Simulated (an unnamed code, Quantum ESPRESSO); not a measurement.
# AgCl (Chlorargyrite): modes at Γ and the response to a field

Aim: the zone-centre modes of AgCl (Chlorargyrite).

Program: Quantum ESPRESSO 7.5. Level of theory: DFT PBE, scalar-relativistic, plane waves, PseudoDojo norm-conserving pseudopotentials. Results are calculated unless marked as measured.

The database entry behind the starting cell differs from later determinations by our own check (an axis about 1.4 % short against later determinations), so it need not match the best structure at ambient conditions.

## 1. Set-up

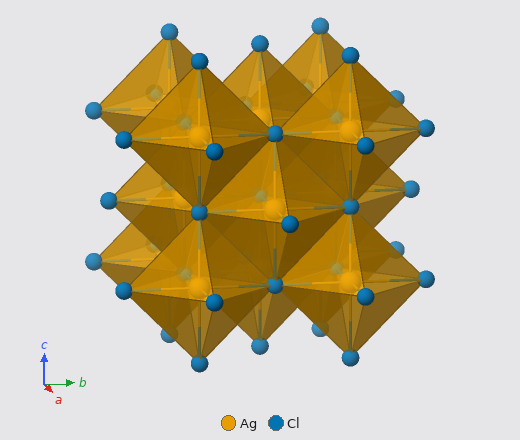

Start, viewed slightly off an axis; silver orange, chlorine blue. This picture shows the conventional cell, with its axes. Some periodic images of atoms are drawn too.

## 2. A first look

Before anything dear is run, a loose run with smearing shows whether this is a metal and how far the cell is from rest.

probe.in reads:

```
&control
   calculation = 'scf'
   prefix = 'x'
   outdir = './tmp'
   pseudo_dir = './pseudo'
   tprnfor = .true.
   tstress = .true.
   verbosity = 'high'
/
&system
   ibrav = 0
   nat = 2
   ntyp = 2
   ecutwfc = 82.0
   occupations = 'smearing'
   smearing = 'gaussian'
   degauss = 0.01
/
&electrons
   conv_thr = 1.0d-07
   mixing_beta = 0.7
   electron_maxstep = 100
/
ATOMIC_SPECIES
 Ag    107.8682  Ag.upf
 Cl     35.4500  Cl.upf
CELL_PARAMETERS angstrom
    -2.735000000    0.000000000    2.735000000
     0.000000000    2.735000000    2.735000000
    -2.735000000    2.735000000    0.000000000
ATOMIC_POSITIONS crystal
 Ag     0.000000000   0.000000000   0.000000000
 Cl     0.500000000   0.500000000   0.500000000
K_POINTS automatic
 6 6 6 0 0 0
```

Started as:

```console
OMP_NUM_THREADS=1 mpirun -n 4 pw.x -nk 4 -in probe.in > probe.out
```

The program printed:

```text
[banners, grids, parts of the stress and lines that vanish by symmetry left out]
Program PWSCF v.7.5
     Message from routine setup:
     using ibrav=0 with symmetry is DISCOURAGED, use correct ibrav instead
[...]
kinetic-energy cutoff     =      82.0000  Ry
     charge density cutoff     =     328.0000  Ry
     scf convergence threshold =      1.0E-07
[...]
Exchange-correlation= PBE
                           (   1   4   3   4   0   0   0)
[...]
48 Sym. Ops., with inversion, found
[...]
(     0          1          0      )
                  (     0          0          1      )
[...]
(  0.0000000  1.0000000  0.0000000 )
                  ( -0.0000000 -0.0000000  1.0000000 )
[...]
(     1          0         -1      )
                  (     0          0         -1      )
[...]
( -0.0000000 -1.0000000 -0.0000000 )
[...]
(     0          1         -1      )
                  (     0          1          0      )
[...]
( -1.0000000  0.0000000  0.0000000 )
                  (  0.0000000  1.0000000 -0.0000000 )
[...]
number of k points=    16  Gaussian smearing, width (Ry)=  0.0100
[...]
End of self-consistent calculation
[...]
the Fermi energy is     9.3356 ev
!    total energy              =    -342.89502829 Ry
[...]
convergence has been achieved in   6 iterations
[...]
atom    1 type  1   force =     0.00000000   -0.00000000    0.00000000
     atom    2 type  2   force =    -0.00000000    0.00000000   -0.00000000
[...]
Total force =     0.000000     Total SCF correction =     0.000000
[...]
total   stress  (Ry/bohr**3)                   (kbar)     P=       38.28
[...]
XML data file, charge density, pseudopotentials, collected wavefunctions

   JOB DONE.
```

The job ended after 4.8 s (4 MPI ranks of Arm Neoverse V1, shared host; 19 s of CPU time).

Numbers from this step:

- volume per atom: 20.46 Å³
- pressure: 3.828 GPa
- gap on the k-mesh: 0.9059 eV

A gap of 0.91 eV opens on this mesh, so the crystal is taken as an insulator; the start stands at 3.8 GPa.

## 3. Relaxing the cell and atoms

The harmonic expansion starts where the forces on the atoms vanish, and stress shifts the frequencies, so cell and atoms are relaxed with tight thresholds.

relax.in reads:

```
&control
   calculation = 'vc-relax'
   prefix = 'x'
   outdir = './tmp'
   pseudo_dir = './pseudo'
   tprnfor = .true.
   tstress = .true.
   forc_conv_thr = 2.0d-05
   etot_conv_thr = 1.0d-07
   nstep = 40
/
&system
   ibrav = 0
   nat = 2
   ntyp = 2
   ecutwfc = 82.0
   occupations = 'fixed'
   nbnd = 15
/
&electrons
   conv_thr = 1.0d-11
   mixing_beta = 0.7
   electron_maxstep = 100
/
&ions
/
&cell
   press_conv_thr = 0.1
/
ATOMIC_SPECIES
 Ag    107.8682  Ag.upf
 Cl     35.4500  Cl.upf
CELL_PARAMETERS angstrom
    -2.735000000    0.000000000    2.735000000
     0.000000000    2.735000000    2.735000000
    -2.735000000    2.735000000    0.000000000
ATOMIC_POSITIONS crystal
 Ag     0.000000000   0.000000000   0.000000000
 Cl     0.500000000   0.500000000   0.500000000
K_POINTS automatic
 8 8 8 0 0 0
```

Started as:

```console
OMP_NUM_THREADS=1 mpirun -n 4 pw.x -nk 4 -in relax.in > relax.out
```

The program printed:

```text
[banners, grids, parts of the stress and lines that vanish by symmetry left out]
[banner, memory and clock lines left out]
Program PWSCF v.7.5

[...]
kinetic-energy cutoff     =      82.0000  Ry
     charge density cutoff     =     328.0000  Ry
     scf convergence threshold =      1.0E-11
[...]
energy convergence thresh.=      1.0E-07
     force convergence thresh. =      2.0E-05
     press convergence thresh. =      1.0E-01
     Exchange-correlation= PBE
                           (   1   4   3   4   0   0   0)
[...]
48 Sym. Ops., with inversion, found
[...]
number of k points=    29
[...]
End of self-consistent calculation
[...]
highest occupied, lowest unoccupied level (ev):     8.8607    9.7672
!    total energy              =    -342.89507048 Ry
[...]
convergence has been achieved in   9 iterations
[...]
atom    1 type  1   force =     0.00000000    0.00000000   -0.00000000
     atom    2 type  2   force =     0.00000000   -0.00000000    0.00000000
     Total force =     0.000000     Total SCF correction =     0.000000
[...]
total   stress  (Ry/bohr**3)                   (kbar)     P=       38.36
[...]
number of bfgs steps    =   0
[...]
CELL_PARAMETERS (angstrom)
[...]
ATOMIC_POSITIONS (crystal)
Ag              -0.0000000000       -0.0000000000        0.0000000000
Cl               0.5000000000        0.5000000000        0.5000000000
[...]
New effective cutoffs (rho, wfc):  322.40   80.94
[...]
End of self-consistent calculation
[...]
highest occupied, lowest unoccupied level (ev):     8.5181    9.4267
!    total energy              =    -342.89626563 Ry
[...]
convergence has been achieved in   7 iterations
[...]
atom    1 type  1   force =     0.00000000   -0.00000000    0.00000000
     atom    2 type  2   force =    -0.00000000    0.00000000   -0.00000000
     Total force =     0.000000     Total SCF correction =     0.000000
[...]
total   stress  (Ry/bohr**3)                   (kbar)     P=       26.55
[...]
number of bfgs steps    =   1
[...]
CELL_PARAMETERS (angstrom)
[...]
ATOMIC_POSITIONS (crystal)
Ag               0.0000000000        0.0000000000       -0.0000000000
Cl               0.5000000000        0.5000000000        0.5000000000
[...]
New effective cutoffs (rho, wfc):  317.86   79.80
[...]
End of self-consistent calculation
[...]
highest occupied, lowest unoccupied level (ev):     8.1519    9.0647
!    total energy              =    -342.89711154 Ry
[...]
convergence has been achieved in   8 iterations
[...]
atom    1 type  1   force =     0.00000000    0.00000000   -0.00000000
     atom    2 type  2   force =    -0.00000000   -0.00000000    0.00000000
     Total force =     0.000000     Total SCF correction =     0.000000
[...]
total   stress  (Ry/bohr**3)                   (kbar)     P=       14.74
[...]
number of bfgs steps    =   2
[...]
CELL_PARAMETERS (angstrom)
[...]
ATOMIC_POSITIONS (crystal)
[...]
New effective cutoffs (rho, wfc):  312.14   78.36
[...]
End of self-consistent calculation
[...]
highest occupied, lowest unoccupied level (ev):     7.6957    8.6167
!    total energy              =    -342.89753108 Ry
[...]
convergence has been achieved in   9 iterations
[...]
atom    1 type  1   force =    -0.00000000   -0.00000000   -0.00000000
     atom    2 type  2   force =    -0.00000000   -0.00000000    0.00000000
     Total force =     0.000000     Total SCF correction =     0.000000
[...]
total   stress  (Ry/bohr**3)                   (kbar)     P=        1.13
[...]
number of bfgs steps    =   3
[...]
CELL_PARAMETERS (angstrom)
[...]
ATOMIC_POSITIONS (crystal)
[...]
New effective cutoffs (rho, wfc):  311.66   78.24
[...]
End of self-consistent calculation
[...]
highest occupied, lowest unoccupied level (ev):     7.6579    8.5797
!    total energy              =    -342.89753380 Ry
[...]
convergence has been achieved in   7 iterations
[...]
atom    1 type  1   force =    -0.00000000   -0.00000000    0.00000000
     atom    2 type  2   force =     0.00000000    0.00000000   -0.00000000
     Total force =     0.000000     Total SCF correction =     0.000000
[...]
total   stress  (Ry/bohr**3)                   (kbar)     P=        0.05
[...]
number of bfgs steps    =   4
[...]
CELL_PARAMETERS (angstrom)
[...]
ATOMIC_POSITIONS (crystal)
[...]
New effective cutoffs (rho, wfc):  311.64   78.23
[...]
End of self-consistent calculation
[...]
highest occupied, lowest unoccupied level (ev):     7.6561    8.5780
!    total energy              =    -342.89753380 Ry
[...]
convergence has been achieved in   5 iterations
[...]
atom    1 type  1   force =     0.00000000   -0.00000000    0.00000000
     atom    2 type  2   force =     0.00000000   -0.00000000    0.00000000
     Total force =     0.000000     Total SCF correction =     0.000000
[...]
total   stress  (Ry/bohr**3)                   (kbar)     P=        0.00
[...]
bfgs converged in   6 scf cycles and   5 bfgs steps
[...]
End of BFGS Geometry Optimization
     Final enthalpy           =    -342.8975338017 Ry
     File ./tmp/x.bfgs deleted, as requested
[...]
CELL_PARAMETERS (angstrom)
[...]
ATOMIC_POSITIONS (crystal)
Ag               0.0000000000       -0.0000000000       -0.0000000000
Cl               0.5000000000        0.5000000000        0.5000000000
[...]
Final scf calculation at the relaxed structure.
[...]
kinetic-energy cutoff     =      82.0000  Ry
     charge density cutoff     =     328.0000  Ry
     scf convergence threshold =      1.0E-13
[...]
press convergence thresh. =      1.0E-01
     Exchange-correlation= PBE
                           (   1   4   3   4   0   0   0)
[...]
48 Sym. Ops., with inversion, found
[...]
number of k points=    29
[...]
End of self-consistent calculation
[...]
highest occupied, lowest unoccupied level (ev):     7.6561    8.5779
!    total energy              =    -342.89774195 Ry
[...]
convergence has been achieved in  11 iterations
[...]
atom    1 type  1   force =     0.00000000   -0.00000000    0.00000000
     atom    2 type  2   force =    -0.00000000    0.00000000   -0.00000000
     Total force =     0.000000     Total SCF correction =     0.000000
[...]
total   stress  (Ry/bohr**3)                   (kbar)     P=        1.72
[...]
XML data file, charge density, pseudopotentials, collected wavefunctions
```

The job ended after 57 s (4 MPI ranks; 3.8 min of CPU time).

The steps of the relaxation:

| step | energy less that of the first step (eV) | largest force (eV/Å) | pressure (GPa) | volume (Å³) |
| --- | --- | --- | --- | --- |
| 1 | 0.0000 | 0.0000 | 3.84 | 40.92 |
| 2 | -0.0163 | 0.0000 | 2.66 | 41.72 |
| 3 | -0.0278 | 0.0000 | 1.47 | 42.62 |
| 4 | -0.0335 | 0.0000 | 0.11 | 43.80 |
| 5 | -0.0335 | 0.0000 | 0.01 | 43.90 |
| 6 | -0.0335 | 0.0000 | 0.00 | 43.90 |
| 7 | -0.0363 | 0.0000 | 0.17 | 43.90 |

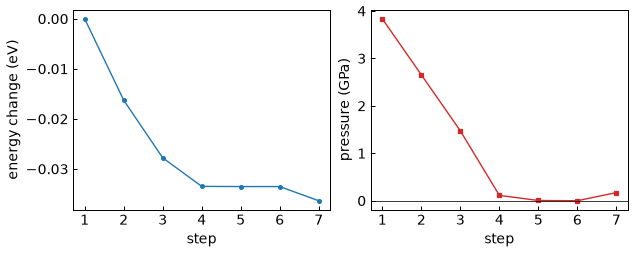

Energy and pressure along the relaxation.

| conventional cell, symmetrised | before | after | change |
| --- | --- | --- | --- |
| a (Å) | 5.470 | 5.600 | +2.4 % |
| b (Å) | 5.470 | 5.600 | +2.4 % |
| c (Å) | 5.470 | 5.600 | +2.4 % |
| volume (Å³/atom) | 20.46 | 21.95 | +7.3 % |

The relaxed structure:

```
CELL_PARAMETERS angstrom
-2.79995 0.00000 2.79995
0.00000 2.79995 2.79995
-2.79995 2.79995 0.00000
ATOMIC_POSITIONS crystal
Ag 0.00000 0.00000 0.00000
Cl 0.50000 0.50000 0.50000
```

The last row of the table of steps is pw.x's closing run on a basis chosen anew for the final cell, so its energy can jump.

Read from the output:

```yaml
volume_per_atom: 21.95 Å³
pressure: 0.1720 GPa
gap_on_the_k_mesh: 0.9218 eV
```

The volume changes by +7.3 % from the cell with which this run began.

## 4. Ground state

The response is built on this ground state, so it is converged far tighter than an energy would need. With a gap, occupations are fixed, which also allows the response to an electric field.

scf.in reads:

```
&control
   calculation = 'scf'
   prefix = 'x'
   outdir = './tmp'
   pseudo_dir = './pseudo'
   tprnfor = .true.
   tstress = .true.
/
&system
   ibrav = 0
   nat = 2
   ntyp = 2
   ecutwfc = 82.0
   occupations = 'fixed'
   nbnd = 15
/
&electrons
   conv_thr = 1.0d-12
   mixing_beta = 0.7
   electron_maxstep = 100
/
ATOMIC_SPECIES
 Ag    107.8682  Ag.upf
 Cl     35.4500  Cl.upf
CELL_PARAMETERS angstrom
    -2.799953750    0.000000000    2.799953750
     0.000000000    2.799953750    2.799953750
    -2.799953750    2.799953750    0.000000000
ATOMIC_POSITIONS crystal
 Ag     0.000000000   0.000000000   0.000000000
 Cl     0.500000000   0.500000000   0.500000000
K_POINTS automatic
 8 8 8 0 0 0
```

Started as:

```console
OMP_NUM_THREADS=1 mpirun -n 4 pw.x -nk 4 -in scf.in > scf.out
```

The program printed:

```text
[banners, grids, parts of the stress and lines that vanish by symmetry left out]
[banner, memory and clock lines left out]
Program PWSCF v.7.5

[...]
kinetic-energy cutoff     =      82.0000  Ry
     charge density cutoff     =     328.0000  Ry
     scf convergence threshold =      1.0E-12
[...]
Exchange-correlation= PBE
                           (   1   4   3   4   0   0   0)
[...]
48 Sym. Ops., with inversion, found
[...]
number of k points=    29
[...]
End of self-consistent calculation
[...]
highest occupied, lowest unoccupied level (ev):     7.6561    8.5779
!    total energy              =    -342.89774195 Ry
[...]
convergence has been achieved in  10 iterations
[...]
atom    1 type  1   force =     0.00000000    0.00000000    0.00000000
     atom    2 type  2   force =    -0.00000000   -0.00000000   -0.00000000
     Total force =     0.000000     Total SCF correction =     0.000000
[...]
total   stress  (Ry/bohr**3)                   (kbar)     P=        1.72
[...]
XML data file, charge density, pseudopotentials, collected wavefunctions
```

Run time: 11 s. Hardware: 4 MPI ranks; 43 s of CPU time.

The cell stands at 0.17 GPa, close enough for phonons.

(Continued in part 2 of 3.)

[Host names and launcher messages were left out of these logs when they were recorded.]

[Logs are printed without paths, hosts, clocks, repeated set-up lines and the standing remarks that a program may print on its own settings, such as how far it seeks lower states.]

[Hosts, paths, dates, database ids (printed as entryN), source tags and the programs' standing remarks are cut or masked in the printed files.]
